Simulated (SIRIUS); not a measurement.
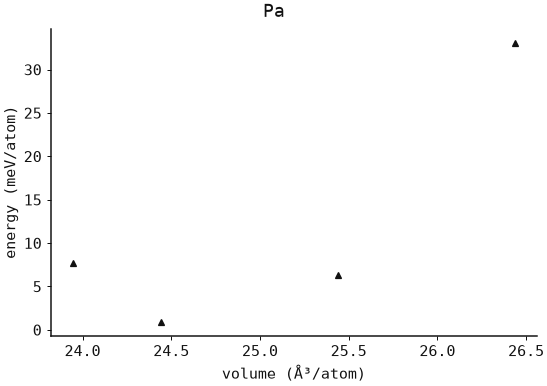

The plot gives the computed energy against volume for Pa, space group I4/mmm (No. 139).

Structure:
```yaml
crystal:
  lattice:
    - [-1.96250, 1.96250, 1.61900]
    - [1.96250, -1.96250, 1.61900]
    - [1.96250, 1.96250, -1.61900]
  atoms:
    - { symbol: Pa, position: [0.00000, 0.00000, 0.00000] }
```

Calculation (SIRIUS 7.12.0): all-electron LAPW DFT, no spin polarisation; energies at scaled volumes of the given cell, shape and fractions fixed, counted from the fit's minimum, third-order Birch-Murnaghan fit. Level: PBE.

k mesh 11×11×11; occupations Fermi–Dirac; smearing width 0.05 eV; potentials all electron FP LAPW; program settings basis apw+lo standard, gk cutoff 3.51 1/bohr, pw cutoff 20 1/bohr.

The points at volume 24.94 Å³/atom and 25.94 Å³/atom are left out of the plot. What values does the calculation give there?

```tsv
volume (Å³/atom)	energy (meV/atom)
24.94	0.66
25.94	17.30
```

Keep in mind: spin-orbit coupling left out, heavy elements; shape and atomic fractions are frozen while scaling, which makes layered, chain and framework solids too stiff.

Cost: the PBE equation of state behind this took 9.8 min of wall time on one thread of Arm Neoverse V1. The host was shared with other jobs.
